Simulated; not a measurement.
# Formation energy of V_S in Li₂S

An S vacancy (V_S) in Li₂S (Fm3̄m), in a supercell of 48 atoms, by PBE. Zero on the horizontal axis is the valence edge.

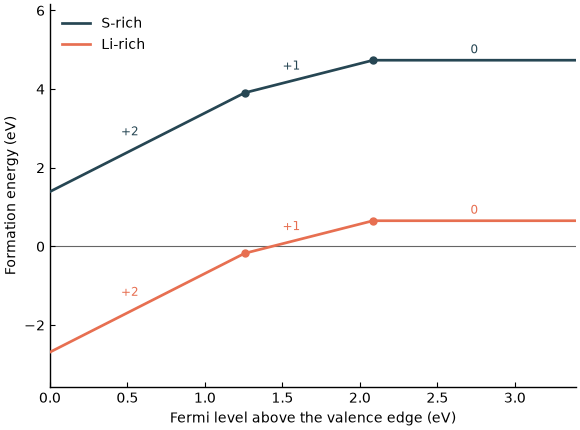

As the Fermi level rises through the gap, the lowest state goes +2 → +1 → 0. The transition levels are ε(+2/+1) = 1.26 eV and ε(+1/0) = 2.09 eV, counted from the valence edge. Going from S-rich to Li-rich conditions lowers all formation energies by 4.08 eV and leaves the transition levels where they are. Under Li-rich conditions the energy falls below zero for some positions of the Fermi level, where the crystal would take up the defect by itself. Each limit is set by that element alone; where another compound of these elements is stable, the true range is narrower. Charge states from +2 to 0 were run. Charged states carry corrections for the periodic images and the potential's zero, of up to 0.55 eV. The gap of 3.39 eV is that of PBE, which is as a rule too small; with a hybrid functional levels can move by an eV or more too.

Unless a measurement is named, the values are calculated.

Measured cost of this study's runs, whether or not they are used above, all on 4 threads of Arm Neoverse V1, shared host:

| run | level | formula | atoms | charge | k-mesh | cutoff | runs | wall time |
| --- | --- | --- | --- | --- | --- | --- | --- | --- |
| SCF | PBE | Li32S15 | 47 | 0 | 1×1×1 | 420 eV | 1 | 3.3 s |
| SCF | PBE, spin-polarised | Li32S15 | 47 | +1 | 1×1×1 | 420 eV | 1 | 7.8 s |
| SCF | PBE | Li32S15 | 47 | +2 | 1×1×1 | 420 eV | 1 | 3.5 s |
| SCF | PBE | Li2S | 48 | 0 | 1×1×1 | 420 eV | 3 | 3.7 to 5.7 s each |
| SCF and bands | PBE | Li2S | 3 | 0 | 8×8×8 | 420 eV | 3 | 0.9 to 0.93 s each |
| relaxation of atoms | PBE | Li32S15 | 47 | 0 | 1×1×1 | 420 eV | 1 | 8.1 s |
| relaxation of atoms | PBE, spin-polarised | Li32S15 | 47 | +1 | 1×1×1 | 420 eV | 1 | 19 s |
| relaxation of atoms | PBE | Li32S15 | 47 | +2 | 1×1×1 | 420 eV | 1 | 12 s |
| SCF, from a saved state | PBE | Li32S15 | 47 | 0 | 1×1×1 | 420 eV | 1 | 8.4 s |
| SCF and fields at the nuclei, from a saved state | PBE, spin-polarised | Li32S15 | 47 | +1 | 1×1×1 | 420 eV | 1 | 25 s |
| SCF, from a saved state | PBE | Li32S15 | 47 | +2 | 1×1×1 | 420 eV | 1 | 8.6 s |
| place-levels (post-processing) | PBE | Li32S15 | 47 | 0 | – | – | 1 | 0.19 s |

Each time is that of one step. Some steps read the files of earlier runs, which need not all be listed here.
